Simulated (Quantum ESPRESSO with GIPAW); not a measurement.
# Solid-state NMR of ZnSiO3 by GIPAW

Wanted: NMR shieldings for each site of ZnSiO3.

Main program and level: Quantum ESPRESSO with GIPAW 8.0dev (patched build); DFT, PBEsol, plane-wave PAW (pslibrary 1.0.0 recipes), scalar-relativistic, GIPAW; a patched development version of the program.

## (1) Starting point

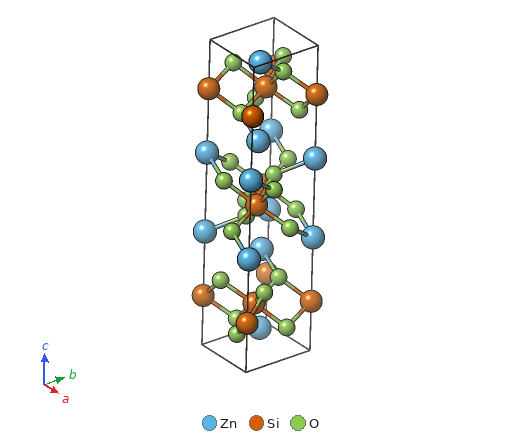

The cell as given, slightly off an axis (zinc blue, silicon orange, oxygen green). This picture shows the conventional cell, with its axes. Bonds to atoms that aren't drawn are left out. Some periodic images of atoms are drawn too.

As a file:

```cif
data_structure
_symmetry_space_group_name_H-M 'P 1'
_symmetry_Int_Tables_number 1
_cell_length_a 5.4323
_cell_length_b 5.4323
_cell_length_c 5.4323
_cell_angle_alpha 52.522
_cell_angle_beta 52.522
_cell_angle_gamma 52.522
_cell_volume 93.46
loop_
_atom_site_label
_atom_site_type_symbol
_atom_site_fract_x
_atom_site_fract_y
_atom_site_fract_z
_atom_site_occupancy
Zn1 Zn 0.62936 0.62936 0.62936 1
Zn2 Zn 0.37064 0.37064 0.37064 1
Si3 Si 0.83908 0.83908 0.83908 1
Si4 Si 0.16092 0.16092 0.16092 1
O5 O 0.56191 0.19891 0.95278 1
O6 O 0.95278 0.56191 0.19891 1
O7 O 0.19891 0.95278 0.56191 1
O8 O 0.43809 0.80109 0.04722 1
O9 O 0.04722 0.43809 0.80109 1
O10 O 0.80109 0.04722 0.43809 1
```

The cell is a computed entry of the Materials Project; it need not be the form that is stable at ambient conditions.

This structure had its atoms relaxed beforehand (DFT, PBEsol, plane-wave PAW (pslibrary 1.0.0 recipes), Quantum ESPRESSO with GIPAW), starting from the database entry, since shieldings follow bond lengths closely.

## (2) Self-consistent run

First the ground state. The response equations take the occupied wavefunctions as exact, so conv_thr is set much tighter than for an energy. No empty states are asked for: the response is solved without them. The mesh has a spacing of 0.32 Å⁻¹ at most. The PAW files were made with ld1.x from the pslibrary 1.0.0 recipes, with GIPAW reconstruction switched on.

Input file scf.in:

```
&control
  calculation = 'scf'
  prefix = 'x'
  outdir = './tmp/'
  pseudo_dir = './'
/
&system
  ibrav = 0
  nat = 10
  ntyp = 3
  ecutwfc = 55
  ecutrho = 330
  nbnd = 34
/
&electrons
  conv_thr = 1.0d-10
  mixing_beta = 0.7
  electron_maxstep = 100
/
ATOMIC_SPECIES
  Zn 65.380 Zn.pbesol-dn-kjpaw_psl.1.0.0-gipaw.UPF
  Si 28.085 Si.pbesol-n-kjpaw_psl.1.0.0-gipaw.UPF
  O 15.999 O.pbesol-n-kjpaw_psl.1.0.0-gipaw.UPF
CELL_PARAMETERS angstrom
  2.40361492 1.38772772 4.66980724
  -2.40361492 1.38772772 4.66980724
  0.00000000 -2.77545544 4.66980724
ATOMIC_POSITIONS crystal
  Zn 0.62936052 0.62936052 0.62936052
  Zn 0.37063948 0.37063948 0.37063948
  Si 0.83907618 0.83907618 0.83907618
  Si 0.16092382 0.16092382 0.16092382
  O 0.56191322 0.19890585 0.95277952
  O 0.95277952 0.56191322 0.19890585
  O 0.19890585 0.95277952 0.56191322
  O 0.43808678 0.80109415 0.04722048
  O 0.04722048 0.43808678 0.80109415
  O 0.80109415 0.04722048 0.43808678
K_POINTS automatic
  5 5 5 0 0 0
```

On the command line:

```bash
$ mpirun -np 4 pw.x -nk 4 -in scf.in > scf.out
```

Output:

```text
using ibrav=0 with symmetry is DISCOURAGED, use correct ibrav instead

     bravais-lattice index     =            0
     lattice parameter (alat)  =      10.2656  a.u.
     unit-cell volume          =     630.6900 (a.u.)^3
     number of atoms/cell      =           10
     number of atomic types    =            3
     number of electrons       =        68.00
     number of Kohn-Sham states=           34
     kinetic-energy cutoff     =      55.0000  Ry
     charge density cutoff     =     330.0000  Ry
     scf convergence threshold =      1.0E-10
     mixing beta               =       0.7000
     number of iterations used =            8  plain     mixing
     Exchange-correlation= SLA-PW-PSX-PSC
                           (   1   4  10   8   0   0   0)
[...]
Zn               12.00    65.38000     Zn( 1.00)
     Si                4.00    28.08500     Si( 1.00)
     O                 6.00    15.99900     O ( 1.00)

      6 Sym. Ops., with inversion, found
[...]
number of k points=    23
[...]
Dense  grid:    63885 G-vectors     FFT dimensions: (  60,  60,  60)

     Smooth grid:    34805 G-vectors     FFT dimensions: (  50,  50,  50)

     Check: negative core charge=   -0.000003

     Initial potential from superposition of free atoms

     starting charge      67.9919, renormalised to      68.0000
     Starting wfcs are   50 randomized atomic wfcs

     Self-consistent Calculation

     iteration #  1     ecut=    55.00 Ry     beta= 0.70
     Davidson diagonalization with overlap
     ethr =  1.00E-02,  avg # of iterations =  2.0

     total energy              =    -819.39536188 Ry
     estimated scf accuracy    <       2.02872982 Ry

     iteration #  2     ecut=    55.00 Ry     beta= 0.70
     Davidson diagonalization with overlap
     ethr =  2.98E-03,  avg # of iterations =  5.1

     total energy              =    -820.69296514 Ry
     estimated scf accuracy    <       1.22366504 Ry

     iteration #  3     ecut=    55.00 Ry     beta= 0.70
     Davidson diagonalization with overlap
     ethr =  1.80E-03,  avg # of iterations =  1.9

     total energy              =    -820.57395373 Ry
     estimated scf accuracy    <       0.31366083 Ry

[...]
total energy              =    -820.86742515 Ry
[...]
iteration # 17     ecut=    55.00 Ry     beta= 0.70
     Davidson diagonalization with overlap
     ethr =  1.40E-12,  avg # of iterations =  6.8

     total energy              =    -820.86742514 Ry
     estimated scf accuracy    <       0.00000002 Ry

     iteration # 18     ecut=    55.00 Ry     beta= 0.70
     Davidson diagonalization with overlap
     ethr =  1.40E-12,  avg # of iterations = 10.3

     End of self-consistent calculation
     [one-electron energies left out]

!    total energy              =    -820.86742514 Ry
     total all-electron energy =     -9237.585261 Ry
     estimated scf accuracy    <          2.5E-11 Ry

     The total energy is the sum of the following terms:
     one-electron contribution =    -159.19175697 Ry
     hartree contribution      =     147.12386013 Ry
     xc contribution           =    -150.75536709 Ry
     ewald contribution        =    -347.85220345 Ry
     one-center paw contrib.   =    -310.19195776 Ry

     convergence has been achieved in  18 iterations
[...]
JOB DONE.
```

The job ended after 1.8 min (4 MPI ranks of Arm Neoverse V1, shared host; peak memory 0.74 GiB; 7.1 min of CPU time).

It converged in 18 cycles to an estimated accuracy of 3e-11 Ry, on 23 irreducible k-points.

## (3) Magnetic response

The job finds the current that a weak uniform field induces (applied as a long wave, q_gipaw) and the field that this current makes at each nucleus. On atoms with p or d valence electrons much of the paramagnetic part arises close to the nucleus, where the PAW partial waves rebuild the true states. pawproj makes the reconstruction use the PAW data sets' own projectors.

Input file nmr.in:

```
&inputgipaw
  job = 'nmr'
  prefix = 'x'
  tmp_dir = './tmp/'
  restart_mode = 'from_scratch'
  verbosity = 'low'
  q_gipaw = 0.01
  spline_ps = .true.
  conv_threshold = 1.0d-11
  use_nmr_macroscopic_shape = .false.
  pawproj(1) = .true.
  pawproj(2) = .true.
  pawproj(3) = .true.
/
```

On the command line:

```bash
$ mpirun -np 4 gipaw.x -in nmr.in > nmr.out
```

Output:

```text
[banner, memory and clock lines left out]
[a note of our patched build left out]

     Parallelizing q-star over 1 images

     IMPORTANT: XC functional enforced from input :
     Exchange-correlation= PBESOL
                           (   1   4  10   8   0   0   0)
     Any further DFT definition will be discarded
     Please, verify this is what you really want

     Check: negative core charge=   -0.000003
[...]
WARNING: some symmetry operations do not permute x, y and z, so the susceptibility and the shape term are
     wrong: all shieldings move alike (in wurtzite BN nosym gave 13 and 6 ppm more at 3 and 6 points an axis).
     Run pw.x with nosym, and raise the mesh until the susceptibility stays

     alpha_pv=     40.0669 eV

     spline_ps is .false., expect some extrapolation errors

     q-space interpolation up to    66.00 Rydberg

     GIPAW job: nmr
     NMR macroscopic correction: no
[...]
Computing the magnetic susceptibility     isolve=0    ethr=  0.1000E-10
     Starting from scratch
     k-point #    1 of    23      pool #  1    cpu time:       1.5
[...]
End of magnetic susceptibility calculation

     f-sum rule (1st term):
           -52.7251         -0.0004          0.0000
             0.0004        -52.7251          0.0000
            -0.0000          0.0000        -52.7006

     f-sum rule (2nd term):
            -1.0577          0.0004         -0.0000
            -0.0004         -1.0577          0.0000
             0.0000         -0.0000         -1.0814

     f-sum rule (should be   -53.7774):
           -53.7828          0.0000          0.0000
            -0.0000        -53.7828          0.0000
            -0.0000          0.0000        -53.7820

[... susceptibilities left out ...]
     Contributions to the NMR chemical shifts: -------------------------------

     Macroscopic shape contribution in ppm:                    0.00
             0.0000          0.0000          0.0000
             0.0000          0.0000          0.0000
             0.0000          0.0000          0.0000

     Core contribution in ppm:

     Atom  1  Zn  pos: ( -0.000000 -0.000000  1.623055)  core sigma:        2274.59
     Atom  2  Zn  pos: ( -0.000000  0.000000  0.955840)  core sigma:        2274.59
     Atom  3  Si  pos: (  0.000000  0.000000  2.163890)  core sigma:         836.91
     Atom  4  Si  pos: (  0.000000 -0.000000  0.415006)  core sigma:         836.91
     Atom  5  O   pos: (  0.160618 -0.292432  1.473064)  core sigma:         270.50
     Atom  6  O   pos: (  0.172944  0.285315  1.473064)  core sigma:         270.50
     Atom  7  O   pos: ( -0.333562  0.007117  1.473064)  core sigma:         270.50
     Atom  8  O   pos: ( -0.160618  0.292432  1.105832)  core sigma:         270.50
     Atom  9  O   pos: ( -0.172944 -0.285315  1.105832)  core sigma:         270.50
     Atom 10  O   pos: (  0.333562 -0.007117  1.105832)  core sigma:         270.50

     Bare contribution in ppm:

     Atom  1  Zn  pos: ( -0.000000 -0.000000  1.623055)  bare sigma:          35.49
[...]
Atom  2  Zn  pos: ( -0.000000  0.000000  0.955840)  bare sigma:          35.49
[...]
Atom  3  Si  pos: (  0.000000  0.000000  2.163890)  bare sigma:         -29.66
[...]
Atom  4  Si  pos: (  0.000000 -0.000000  0.415006)  bare sigma:         -29.66
[...]
Atom  5  O   pos: (  0.160618 -0.292432  1.473064)  bare sigma:          24.58
[...]
Atom  6  O   pos: (  0.172944  0.285315  1.473064)  bare sigma:          24.58
[...]
Atom  7  O   pos: ( -0.333562  0.007117  1.473064)  bare sigma:          24.58
[...]
Atom  8  O   pos: ( -0.160618  0.292432  1.105832)  bare sigma:          24.58
[...]
Atom  9  O   pos: ( -0.172944 -0.285315  1.105832)  bare sigma:          24.58
[...]
Atom 10  O   pos: (  0.333562 -0.007117  1.105832)  bare sigma:          24.58
[...]
Diamagnetic contribution in ppm:

     Atom  1  Zn  pos: ( -0.000000 -0.000000  1.623055)  dia sigma:         214.84
[...]
Atom  2  Zn  pos: ( -0.000000  0.000000  0.955840)  dia sigma:         214.84
[...]
Atom  3  Si  pos: (  0.000000  0.000000  2.163890)  dia sigma:           1.58
[...]
Atom  4  Si  pos: (  0.000000 -0.000000  0.415006)  dia sigma:           1.58
[...]
Atom  5  O   pos: (  0.160618 -0.292432  1.473064)  dia sigma:          17.78
[...]
Atom  6  O   pos: (  0.172944  0.285315  1.473064)  dia sigma:          17.78
[...]
Atom  7  O   pos: ( -0.333562  0.007117  1.473064)  dia sigma:          17.78
[...]
Atom  8  O   pos: ( -0.160618  0.292432  1.105832)  dia sigma:          17.78
[...]
Atom  9  O   pos: ( -0.172944 -0.285315  1.105832)  dia sigma:          17.78
[...]
Atom 10  O   pos: (  0.333562 -0.007117  1.105832)  dia sigma:          17.78
[...]
Paramagnetic contribution in ppm:

     Atom  1  Zn  pos: ( -0.000000 -0.000000  1.623055)  para sigma:         870.87
[...]
Atom  2  Zn  pos: ( -0.000000  0.000000  0.955840)  para sigma:         870.87
[...]
Atom  3  Si  pos: (  0.000000  0.000000  2.163890)  para sigma:        -331.79
[...]
Atom  4  Si  pos: (  0.000000 -0.000000  0.415006)  para sigma:        -331.79
[...]
Atom  5  O   pos: (  0.160618 -0.292432  1.473064)  para sigma:           4.20
[...]
Atom  6  O   pos: (  0.172944  0.285315  1.473064)  para sigma:           4.20
[...]
Atom  7  O   pos: ( -0.333562  0.007117  1.473064)  para sigma:           4.20
[...]
Atom  8  O   pos: ( -0.160618  0.292432  1.105832)  para sigma:           4.20
[...]
Atom  9  O   pos: ( -0.172944 -0.285315  1.105832)  para sigma:           4.20
[...]
Atom 10  O   pos: (  0.333562 -0.007117  1.105832)  para sigma:           4.20
[...]
Paramagnetic US occ-occ contribution in ppm:

     Atom  1  Zn  pos: ( -0.000000 -0.000000  1.623055)  para_oo sigma:          -3.20
[...]
Atom  2  Zn  pos: ( -0.000000  0.000000  0.955840)  para_oo sigma:          -3.20
[...]
Atom  3  Si  pos: (  0.000000  0.000000  2.163890)  para_oo sigma:          -0.99
[...]
Atom  4  Si  pos: (  0.000000 -0.000000  0.415006)  para_oo sigma:          -0.99
[...]
Atom  5  O   pos: (  0.160618 -0.292432  1.473064)  para_oo sigma:          -1.61
[...]
Atom  6  O   pos: (  0.172944  0.285315  1.473064)  para_oo sigma:          -1.61
[...]
Atom  7  O   pos: ( -0.333562  0.007117  1.473064)  para_oo sigma:          -1.61
[...]
Atom  8  O   pos: ( -0.160618  0.292432  1.105832)  para_oo sigma:          -1.61
[...]
Atom  9  O   pos: ( -0.172944 -0.285315  1.105832)  para_oo sigma:          -1.61
[...]
Atom 10  O   pos: (  0.333562 -0.007117  1.105832)  para_oo sigma:          -1.61
[...]
Paramagnetic US L_R Q_R contribution in ppm:

     Atom  1  Zn  pos: ( -0.000000 -0.000000  1.623055)  para_lq sigma:       -1754.90
[...]
Atom  2  Zn  pos: ( -0.000000  0.000000  0.955840)  para_lq sigma:       -1754.90
[...]
Atom  3  Si  pos: (  0.000000  0.000000  2.163890)  para_lq sigma:           6.96
[...]
Atom  4  Si  pos: (  0.000000 -0.000000  0.415006)  para_lq sigma:           6.96
[...]
Atom  5  O   pos: (  0.160618 -0.292432  1.473064)  para_lq sigma:        -212.56
[...]
Atom  6  O   pos: (  0.172944  0.285315  1.473064)  para_lq sigma:        -212.56
[...]
Atom  7  O   pos: ( -0.333562  0.007117  1.473064)  para_lq sigma:        -212.56
[...]
Atom  8  O   pos: ( -0.160618  0.292432  1.105832)  para_lq sigma:        -212.56
[...]
Atom  9  O   pos: ( -0.172944 -0.285315  1.105832)  para_lq sigma:        -212.56
[...]
Atom 10  O   pos: (  0.333562 -0.007117  1.105832)  para_lq sigma:        -212.56
[...]
Total NMR chemical shifts in ppm: ---------------------------------------
     (adopting the Simpson convention for anisotropy and asymmetry)-----------

     Atom  1  Zn  pos: ( -0.000000 -0.000000  1.623055)  Total sigma:        1637.68
          1673.3662          4.4044         -0.0000
            -4.4044       1673.3662         -0.0000
            -0.0000         -0.0000       1566.2980

     Zn      1    anisotropy:   -107.07    eta:    0.0000
[...]
Atom  2  Zn  pos: ( -0.000000  0.000000  0.955840)  Total sigma:        1637.68
[... its tensor is left out ...]
     Atom  3  Si  pos: (  0.000000  0.000000  2.163890)  Total sigma:         483.02
           488.3379         -2.1523          0.0000
             2.1523        488.3379          0.0000
             0.0000          0.0000        472.3869

     Si      3    anisotropy:    -15.95    eta:    0.0000
[...]
Atom  4  Si  pos: (  0.000000 -0.000000  0.415006)  Total sigma:         483.02
[... its tensor is left out ...]
     Atom  5  O   pos: (  0.160618 -0.292432  1.473064)  Total sigma:         102.88
           117.3060         34.8758        -17.2609
            34.1837         78.7178         13.0841
           -10.5148         23.8390        112.6035

     O       5    anisotropy:    -79.27    eta:    0.3269
[...]
Atom  6  O   pos: (  0.172944  0.285315  1.473064)  Total sigma:         102.88
[... its tensor is left out ...]
     Atom  7  O   pos: ( -0.333562  0.007117  1.473064)  Total sigma:         102.88
[... its tensor is left out ...]
     Atom  8  O   pos: ( -0.160618  0.292432  1.105832)  Total sigma:         102.88
[... its tensor is left out ...]
     Atom  9  O   pos: ( -0.172944 -0.285315  1.105832)  Total sigma:         102.88
[... its tensor is left out ...]
     Atom 10  O   pos: (  0.333562 -0.007117  1.105832)  Total sigma:         102.88
[... its tensor is left out ...]
```

Wall time 19 min (4 MPI ranks); peak memory 0.41 GiB; 78 min of CPU time.

The f-sum rule is met to 0.0054 of 53.8 (0.01 %). Converged shieldings require that this miss be small, but a small miss does not prove them. gipaw.x warns that with these symmetry operations the susceptibility and the shape term are unreliable; the other terms are not touched.

From the symmetric part of each tensor, with principal values σ11 ≤ σ22 ≤ σ33: σ_iso is their mean, the span is σ33 − σ11 and the skew 3(σ_iso − σ22)/span. (gipaw.x prints an anisotropy in another convention.)

| site | atom no. | atoms in cell | σ_iso (ppm) | span (ppm) | skew |
| --- | --- | --- | --- | --- | --- |
| Zn | 1 | 2 | 1638 | 107 | -1.00 |
| Si | 3 | 2 | 483.0 | 16.0 | -1.00 |
| O | 5 | 6 | 102.9 | 87.9 | -0.61 |

The macroscopic shape term is switched off. For a spherical sample the valence susceptibility of this run would add about 11 ppm to every site, a rough estimate, since the susceptibility converges slowly and lacks part of the PAW terms, above all in hexagonal and trigonal cells. Differences within the crystal don't depend on it, but shieldings of different compounds can't be compared to better than a few ppm without it.

An axis of order three or more runs through Zn and Si, so two principal values coincide and the skew is ±1. In this run the largest span is that of Zn (site symmetry 3), with principal values 1566, 1673 and 1673 ppm.

How the isotropic values are made up (ppm). The core part is that of the free atom's core; bare is the current of the smooth valence states; the last two are what the PAW spheres add to the diamagnetic and the paramagnetic current:

| site | core | bare | reconstruction, dia | reconstruction, para |
| --- | --- | --- | --- | --- |
| Zn | 2274.6 | 35.5 | 214.8 | -887.2 |
| Si | 836.9 | -29.7 | 1.6 | -325.8 |
| O | 270.5 | 24.6 | 17.8 | -210.0 |

17O and 67Zn also have a quadrupolar coupling here. It is not given: on PAW files the efg job of this gipaw.x leaves out the augmentation charge of neighbouring atoms and can miss by tens of per cent.

## (4) Sites, surroundings and shifts

A shielding is counted from the bare nucleus and a shift from a reference compound, with the opposite sign. A fitted line does better than one reference, as its slope takes up part of the functional's error.

Reference lines, from the same functional and files: 29Si: δ = (321.8 − σ) / 0.962, zero at TMS, fitted to 5 measured values, from Li2Si2O5, LiAlSi2O6 and SiO2, with a scatter of 0.81 ppm r.m.s., on σ without the shape term. Kinds of site that fitted badly were split off after the misses were seen, so the scatter is that of the points kept.

Covalently bonded atoms count as neighbours within 1.18 times the sum of their radii. Otherwise a cation's neighbours lie within 1.2 times its shortest bond (1.3 for large cations, each anion's radius taken off where they differ), and an anion's are the cations that count it.

| site | atom no. | atoms in cell | surroundings | bonds (Å) | δ_iso (ppm) |
| --- | --- | --- | --- | --- | --- |
| Zn | 1 | 2 | ZnO6 | 1.99 to 2.37 | - |
| Si | 3 | 2 | SiO6 | 1.80 to 1.83 | -167.5 |
| O | 5 | 6 | bound to Si2Zn2 | 1.80 to 2.37 | - |

Simulated spectrum, 29Si MAS at 8 kHz, 11.7 T (99.0 MHz), lines broadened by 0.8 ppm; rigid lattice, with dipolar and J couplings left out: a single narrow line at -167.5 ppm.

## (5) What the settings change

Each row names what was changed: another q tests the long-wave limit.

Changes of σ_iso (ppm) against the run above (PBEsol, cutoffs 55 and 330 Ry, mesh 5×5×5, 85 min). Times are CPU times of pw.x and gipaw.x together, on 4 MPI ranks of Arm Neoverse V1, shared host; on a shared host they are rough.

| run | CPU time | f-sum miss | Zn | Si | O |
| --- | --- | --- | --- | --- | --- |
| q_gipaw 0.003 | 84 min | 0.0053 | -0.0 | -0.0 | -0.1 |

## (6) Outcome

- 29Si shift: -167.5 ppm
- 17O shielding without shape term: 102.9 ppm
- 67Zn shielding without shape term: 1638 ppm

What this shows: 29Si has one site (SiO6), with isotropic shift -167.5 ppm. A finer mesh and a higher cutoff were not carried through on these files. This build of gipaw.x prints that it is not audited and that its numbers are no references by themselves. It also reports spline_ps as false although the input sets it; why was not traced.

[Banner, clock, file and message-heading lines were taken out of the pw.x and gipaw.x logs.]

[Logs are printed without paths, hosts, clocks, repeated set-up lines and the standing remarks that a program may print on its own settings, such as how far it seeks lower states.]

[Hosts, paths, dates, database ids (printed as entryN), source tags and the programs' standing remarks are cut or masked in the printed files.]

[Where no reference line passes its bar on scatter, no shift is given, so a measured shift of this compound may stand uncompared.]
